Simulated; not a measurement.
# Two runs on C4HSi4

System: C4HSi4 (slab, 18 atoms in the cell).
Method of the first run: DFT LDA, scalar-relativistic, plane waves, PAW, PAW set soft_1, no spin polarisation.

The structure derives from an entry of the Crystallography Open Database. Text and figures count atoms from 1; the logs count them from 0 in places.

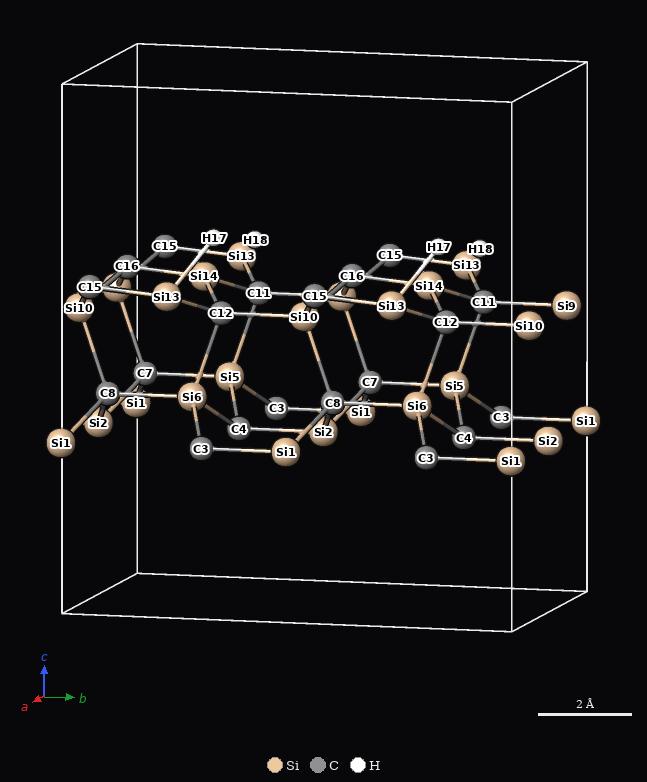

Fig. 1: The structure (ball-and-stick view of the 1 × 2 repeat of the cell, with the vacuum cut short, seen slightly off an axis; atoms are numbered from 1 in the order of the input). An atom can appear more than once, as a periodic image.

**The input, the first run**
```yaml
crystal:
  lattice:
    - [6.1126145963, 0.0, 0.0]
    - [0.0, 5.0163291813, 0.0]
    - [0.0, 0.0, 21.4250251324]
  atoms:
    - { symbol: Si, position: [0.0, 0.9953970937, 0.186697564] }
    - { symbol: Si, position: [0.5, 0.9953970937, 0.186697564] }
    - { symbol: C, position: [0.0, 0.6196029063, 0.186697564] }
    - { symbol: C, position: [0.5, 0.6196029063, 0.186697564] }
    - { symbol: Si, position: [0.25, 0.4953970937, 0.227877442] }
    - { symbol: Si, position: [0.75, 0.4953970937, 0.227877442] }
    - { symbol: C, position: [0.25, 0.1196029063, 0.227877442] }
    - { symbol: C, position: [0.75, 0.1196029063, 0.227877442] }
    - { symbol: Si, position: [0.25, 0.9933394623, 0.3138679432] }
    - { symbol: Si, position: [0.75, 0.9933394623, 0.3138679432] }
    - { symbol: C, position: [0.25, 0.6245248121, 0.3140845904] }
    - { symbol: C, position: [0.75, 0.6245248121, 0.3140845904] }
    - { symbol: Si, position: [0.0, 0.4657447851, 0.3396025631] }
    - { symbol: Si, position: [0.5, 0.4657447851, 0.3396025631] }
    - { symbol: C, position: [0.0, 0.1236384346, 0.3465585261] }
    - { symbol: C, position: [0.5, 0.1236384346, 0.3465585261] }
    - { symbol: H, position: [0.9166666667, 0.6463684973, 0.3974336123] }
    - { symbol: H, position: [0.9166666667, 0.8295701906, 0.3974336123] }
basis:
  ecutwfc: 420
kpoints:
  mp_grid: { grid: [5, 6, 1] }
hamiltonian:
  xc: lda
  pseudopotentials: { kind: paw, paw: { folder: soft_1 } }
scf:
  occupations: { method: gaussian, width: 0.05 }
output:
  forces: true
  eigenvalues: true
efield:
  axis: 3
  dipole_correction: true
  ramp_width: 0.04
```

Launched with:
```bash
dft run input.yaml --threads 1 --pin off --max-ram 3072MiB --backend cpu --events-out ev --progress --plain --runs-dir out
```

Hardware: 1 thread of Arm Neoverse V2, 24 GiB of memory available, shared host.

**Output, shortened to warnings, some set-up lines, iterations and results (the first run)**
```
Warning: [file] the record states the generating functional pbe (its physics header spells it `PBE`), which answers neither for hamiltonian.xc's functional nor for the lda family's — results may be inconsistent (PPs are generated against a specific XC)
Warning: [file] the record states the generating functional pbe (its physics header spells it `PBE`), which answers neither for hamiltonian.xc's functional nor for the lda family's — results may be inconsistent (PPs are generated against a specific XC)
Warning: [file] the record states the generating functional pbe (its physics header spells it `PBE`), which answers neither for hamiltonian.xc's functional nor for the lda family's — results may be inconsistent (PPs are generated against a specific XC)
Basis set: ecut = 420 eV, 12819 PW (Γ)
Symmetry: 1 space group operations
k-points: 16 of 30 (time reversal used)
Initial density: superposition of atomic densities (neutral atoms: chi_scale 0, normalization atom)
[...]
SCF iter   1: F=—  HF=-6856.209950 eV  |F-HF|=—  |Δ(HF+E_count)|=         —  Δρ=8.22e-2  dr2=6.61e1  ethr=3.10e-3  p=-0.000 e·Å  D=-1.80e-7 V/Å  ΔV_dip=0.00 eV  …
SCF iter   2: F=—  HF=-6838.894702 eV  |F-HF|=—  |Δ(HF+E_count)|=    1.73e1  Δρ=3.46e-2  dr2=1.15e1  ethr=3.10e-3  p=-0.178 e·Å  D=-4.91e-2 V/Å  ΔV_dip=1.05 eV  …
SCF iter   3: F=—  HF=-6836.906763 eV  |F-HF|=—  |Δ(HF+E_count)|=    1.99e0  Δρ=8.27e-3  dr2=7.67e-1  ethr=3.10e-3  p=0.129 e·Å  D=3.54e-2 V/Å  ΔV_dip=-0.76 eV  …
SCF iter   4: F=—  HF=-6836.812652 eV  |F-HF|=—  |Δ(HF+E_count)|=   9.41e-2  Δρ=4.48e-3  dr2=3.41e-1  ethr=1.16e-3  p=0.030 e·Å  D=8.25e-3 V/Å  ΔV_dip=-0.18 eV  …
SCF iter   5: F=—  HF=-6836.744166 eV  |F-HF|=—  |Δ(HF+E_count)|=   6.85e-2  Δρ=1.47e-3  dr2=3.33e-2  ethr=5.16e-4  p=0.064 e·Å  D=1.76e-2 V/Å  ΔV_dip=-0.38 eV  …
SCF iter   6: F=—  HF=-6836.736938 eV  |F-HF|=—  |Δ(HF+E_count)|=   7.23e-3  Δρ=4.53e-4  dr2=2.37e-3  ethr=5.04e-5  p=0.086 e·Å  D=2.38e-2 V/Å  ΔV_dip=-0.51 eV  …
SCF iter   7: F=—  HF=-6836.736701 eV  |F-HF|=—  |Δ(HF+E_count)|=   2.37e-4  Δρ=1.38e-4  dr2=1.78e-4  ethr=3.59e-6  p=0.087 e·Å  D=2.39e-2 V/Å  ΔV_dip=-0.51 eV  …
SCF iter   8: F=—  HF=-6836.736744 eV  |F-HF|=—  |Δ(HF+E_count)|=   4.25e-5  Δρ=4.58e-5  dr2=1.81e-5  ethr=2.69e-7  p=0.089 e·Å  D=2.44e-2 V/Å  ΔV_dip=-0.52 eV  …
SCF iter   9: F=—  HF=-6836.736827 eV  |F-HF|=—  |Δ(HF+E_count)|=   8.36e-5  Δρ=1.24e-5  dr2=1.32e-6  ethr=2.74e-8  p=0.088 e·Å  D=2.44e-2 V/Å  ΔV_dip=-0.52 eV  …
SCF iter  10: F=—  HF=-6836.736829 eV  |F-HF|=—  |Δ(HF+E_count)|=   1.57e-6  Δρ=4.63e-6  dr2=2.11e-7  ethr=2.00e-9  p=0.088 e·Å  D=2.44e-2 V/Å  ΔV_dip=-0.52 eV  …
SCF iter  11: F=-6836.736829 eV  HF=-6836.736829 eV  |F-HF|=3.33e-8  |Δ(HF+E_count)|=   2.55e-7  Δρ=1.38e-6  dr2=1.77e-8  ethr=1.52e-10  p=0.088 e·Å  D=2.43e-2 V/Å  …
SCF 1 converged in 11 iterations: F = -6836.736829 eV  dr2 = 1.77e-8
SCF converged after 11 iterations
Free energy (F): -6836.736829 eV
Harris-Foulkes:  -6836.736829 eV  (|F-HF|=3.33e-8)
Internal energy: -6836.736829 eV  (E = F + TS)
E sigma→0 (E₀):  -6836.736829 eV
Fermi energy:    -1.043720 eV
Dipole field:    D = 0.024325 V/Å  (p = 0.088313 e·Å, saw-weighted, corrected)
Work function:   Φ+ = 4.6180 eV   Φ− = 5.1392 eV
Levels:          The Fermi level and band energies are counted from a zero that moves with the ramp; work functions are not
--- Per-component energies (eV) ---
  E_band       = -491.105181
  E_kinetic    = 1078.076536
  E_local      = -27250.503893  (includes V_loc(G=0)·N_el)
  E_nonlocal   = 384.074350
  E_hartree    = 13131.481085
  E_xc         = -847.923757
  E_vxc        = -880.904954  (∫ρ·V_xc dr)
  E_paw        = -4620.459201  (= ΣΔE_a)
  E_vpaw       = -85.499502  (= ΣTr[D̂ρ^β])
  E_aug_tail   = -0.001448  (compensation charges beyond the density's cutoff)
  E_efield     = 0.001074  (sawtooth field / dipole correction)
  E_vefield    = 0.698087  (∫n·V_field dr)
  E_ewald      = 11287.341117
  E_core_change = 1.177306  (= ΣΔE_core)
  E_smearing   = -0.000000  (= −TS)
  E_closure    = -0.000000  (closes the sum)
  Σ components = -6836.736829   (vs F -6836.736829, Δ=0.00e0)
--- Forces (eV/Å), atoms counted from 1 ---
  atom   1  Si    -0.02393904    -2.23723554     2.21938658
  atom   2  Si     0.02642297    -2.26608756     2.05559157
  atom   3  C      0.01380295     1.33431716     1.47850420
  atom   4  C     -0.05621266     1.35055506     1.38183807
  atom   5  Si     0.09661902     0.82061821    -2.76521026
  atom   6  Si    -0.26583891     0.90684702    -2.55350047
  atom   7  C     -0.08719305     0.18999700    -0.88455352
  atom   8  C      0.03778371     0.13423324    -0.99296850
  atom   9  Si     0.20629214    -0.14518587    -0.42783289
  atom  10  Si    -0.33365277     0.00764056    -0.87805010
  atom  11  C     -0.09998477    -0.16968477    -0.12399084
  atom  12  C     -0.65428086    -0.55034962    -1.72554740
  atom  13  Si    -0.07728711     0.75346154     0.37362055
  atom  14  Si     0.18109980     0.16814499    -0.09125914
  atom  15  C     -0.27297636    -1.24250253     0.70993834
  atom  16  C      0.02343922    -0.11220346     0.11408501
  atom  17  H      0.28165762     1.25905973     1.88338571
  atom  18  H      1.00425673    -0.20160685     0.22605222
  max |Σ_I F_I| component: 5.11e-4 eV/Å
```

For the second run the input was changed thus:
```diff
-    - { symbol: H, position: [0.9166666667, 0.6463684973, 0.3974336123] }
-    - { symbol: H, position: [0.9166666667, 0.8295701906, 0.3974336123] }
+    - { symbol: H, position: [0.9166666667, 0.5889559971, 0.4273052226] }
+    - { symbol: H, position: [0.9166666667, 0.8869826907, 0.4273052226] }
```

Predict how the results change.

With the same functional and potentials, the second run lies 57.7 meV per atom higher. The work function goes from 4.62 to 5.12 eV. The number of SCF iterations is the same.

**Output, shortened to warnings, some set-up lines, iterations and results (the second run)**
```
Warning: [file] the record states the generating functional pbe (its physics header spells it `PBE`), which answers neither for hamiltonian.xc's functional nor for the lda family's — results may be inconsistent (PPs are generated against a specific XC)
Warning: [file] the record states the generating functional pbe (its physics header spells it `PBE`), which answers neither for hamiltonian.xc's functional nor for the lda family's — results may be inconsistent (PPs are generated against a specific XC)
Warning: [file] the record states the generating functional pbe (its physics header spells it `PBE`), which answers neither for hamiltonian.xc's functional nor for the lda family's — results may be inconsistent (PPs are generated against a specific XC)
Basis set: ecut = 420 eV, 12819 PW (Γ)
Symmetry: 1 space group operations
k-points: 16 of 30 (time reversal used)
[...]
SCF iter   1: F=—  HF=-6855.195104 eV  |F-HF|=—  |Δ(HF+E_count)|=         —  Δρ=8.22e-2  dr2=6.73e1  ethr=3.10e-3  p=-0.000 e·Å  D=-7.07e-8 V/Å  ΔV_dip=0.00 eV  …
SCF iter   2: F=—  HF=-6837.799449 eV  |F-HF|=—  |Δ(HF+E_count)|=    1.74e1  Δρ=3.52e-2  dr2=1.10e1  ethr=3.10e-3  p=-0.083 e·Å  D=-2.28e-2 V/Å  ΔV_dip=0.49 eV  …
SCF iter   3: F=—  HF=-6835.864981 eV  |F-HF|=—  |Δ(HF+E_count)|=    1.93e0  Δρ=8.12e-3  dr2=7.46e-1  ethr=3.10e-3  p=0.035 e·Å  D=9.75e-3 V/Å  ΔV_dip=-0.21 eV  …
SCF iter   4: F=—  HF=-6835.759763 eV  |F-HF|=—  |Δ(HF+E_count)|=   1.05e-1  Δρ=3.68e-3  dr2=2.70e-1  ethr=1.13e-3  p=-0.024 e·Å  D=-6.67e-3 V/Å  ΔV_dip=0.14 eV  …
SCF iter   5: F=—  HF=-6835.702782 eV  |F-HF|=—  |Δ(HF+E_count)|=   5.70e-2  Δρ=1.31e-3  dr2=2.12e-2  ethr=4.09e-4  p=-0.006 e·Å  D=-1.71e-3 V/Å  ΔV_dip=0.04 eV  …
SCF iter   6: F=—  HF=-6835.698464 eV  |F-HF|=—  |Δ(HF+E_count)|=   4.32e-3  Δρ=3.99e-4  dr2=1.84e-3  ethr=3.21e-5  p=0.007 e·Å  D=1.98e-3 V/Å  ΔV_dip=-0.04 eV  …
SCF iter   7: F=—  HF=-6835.698285 eV  |F-HF|=—  |Δ(HF+E_count)|=   1.79e-4  Δρ=1.33e-4  dr2=1.35e-4  ethr=2.78e-6  p=0.005 e·Å  D=1.45e-3 V/Å  ΔV_dip=-0.03 eV  …
SCF iter   8: F=—  HF=-6835.698323 eV  |F-HF|=—  |Δ(HF+E_count)|=   3.81e-5  Δρ=4.46e-5  dr2=1.65e-5  ethr=2.05e-7  p=0.006 e·Å  D=1.75e-3 V/Å  ΔV_dip=-0.04 eV  …
SCF iter   9: F=—  HF=-6835.698406 eV  |F-HF|=—  |Δ(HF+E_count)|=   8.25e-5  Δρ=1.41e-5  dr2=1.70e-6  ethr=2.51e-8  p=0.006 e·Å  D=1.67e-3 V/Å  ΔV_dip=-0.04 eV  …
SCF iter  10: F=—  HF=-6835.698408 eV  |F-HF|=—  |Δ(HF+E_count)|=   1.78e-6  Δρ=4.58e-6  dr2=1.59e-7  ethr=2.57e-9  p=0.006 e·Å  D=1.66e-3 V/Å  ΔV_dip=-0.04 eV  …
SCF iter  11: F=-6835.698408 eV  HF=-6835.698408 eV  |F-HF|=3.14e-8  |Δ(HF+E_count)|=   3.30e-7  Δρ=1.33e-6  dr2=1.64e-8  ethr=1.52e-10  p=0.006 e·Å  D=1.65e-3 V/Å  …
SCF 1 converged in 11 iterations: F = -6835.698408 eV  dr2 = 1.64e-8
SCF converged after 11 iterations
Free energy (F): -6835.698408 eV
Harris-Foulkes:  -6835.698408 eV  (|F-HF|=3.14e-8)
Internal energy: -6835.698408 eV  (E = F + TS)
E sigma→0 (E₀):  -6835.698408 eV
Fermi energy:    -1.256994 eV
Dipole field:    D = 0.001656 V/Å  (p = 0.006014 e·Å, saw-weighted, corrected)
Work function:   Φ+ = 5.1182 eV   Φ− = 5.1537 eV
Levels:          The Fermi level and band energies are counted from a zero that moves with the ramp; work functions are not
--- Per-component energies (eV) ---
  E_band       = -493.141671
  E_kinetic    = 1069.199486
  E_local      = -26899.803141  (includes V_loc(G=0)·N_el)
  E_nonlocal   = 383.395206
  E_hartree    = 12957.534429
  E_xc         = -844.306142
  E_vxc        = -876.192929  (∫ρ·V_xc dr)
  E_paw        = -4619.927976  (= ΣΔE_a)
  E_vpaw       = -84.880835  (= ΣTr[D̂ρ^β])
  E_aug_tail   = -0.000935  (compensation charges beyond the density's cutoff)
  E_efield     = 0.000005  (sawtooth field / dipole correction)
  E_vefield    = 0.080262  (∫n·V_field dr)
  E_ewald      = 11117.033355
  E_core_change = 1.177306  (= ΣΔE_core)
  E_smearing   = -0.000000  (= −TS)
  E_closure    = -0.000000  (closes the sum)
  Σ components = -6835.698408   (vs F -6835.698408, Δ=0.00e0)
--- Forces (eV/Å), atoms counted from 1 ---
  atom   1  Si    -0.03382165    -2.26752426     2.18321698
  atom   2  Si     0.03936777    -2.22935029     2.16308595
  atom   3  C      0.01347817     1.37269077     1.45774375
  atom   4  C     -0.03794438     1.32959010     1.41065035
  atom   5  Si     0.06104212     0.80132975    -2.70815348
  atom   6  Si    -0.11226908     0.85952891    -2.55634592
  atom   7  C     -0.09012645     0.23568013    -0.92934167
  atom   8  C      0.03928794     0.21357830    -1.03426375
  atom   9  Si     0.17640384    -0.26569370    -0.20619311
  atom  10  Si    -0.14755188    -0.28263531    -0.30856279
  atom  11  C     -0.09598810    -0.15194737    -0.11018657
  atom  12  C     -0.12451378    -0.21690090    -0.78582784
  atom  13  Si    -0.56036314     1.61335132     2.19946806
  atom  14  Si     0.17756706     0.15367559     0.06513949
  atom  15  C     -0.25554382    -1.33081786     0.78440827
  atom  16  C      0.00919880    -0.08620790     0.01986318
  atom  17  H      0.44561353     1.93832377    -0.58961016
  atom  18  H      0.49617088    -1.68666914    -1.05570971
  max |Σ_I F_I| component: 6.19e-4 eV/Å
```

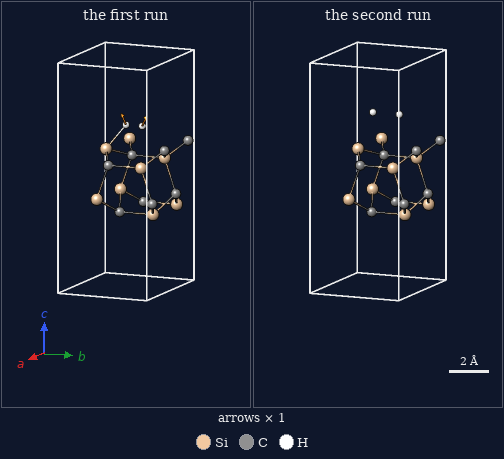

Fig. 2: The two input geometries at one scale (ball-and-stick view of the cell of the calculation, with the vacuum cut short (origin shifted), seen slightly off an axis). The orange arrows on the first give the shifts of the atoms relative to the cell, at true length. The largest moves, 0.70 Å, are those of H atoms. Si and C stay in place. The cell doesn't change. Among the contacts that change: H–Si 1.617 → 2.043 Å.

**The two runs side by side**

```csv
quantity,the first run,the second run
outcome,converged,converged
free energy per atom (eV),−379.8187,−379.7610
gap on the mesh (eV),0.65,0.67
work function (eV),4.62,5.12
largest force (eV/Å),3.151,3.148
SCF iterations,11,11
irreducible k-points,16,16
plane waves at Γ,12819,12819
wall time (shared host),74 s,72 s
```

For both runs: Warnings: the PAW datasets were made with another functional.
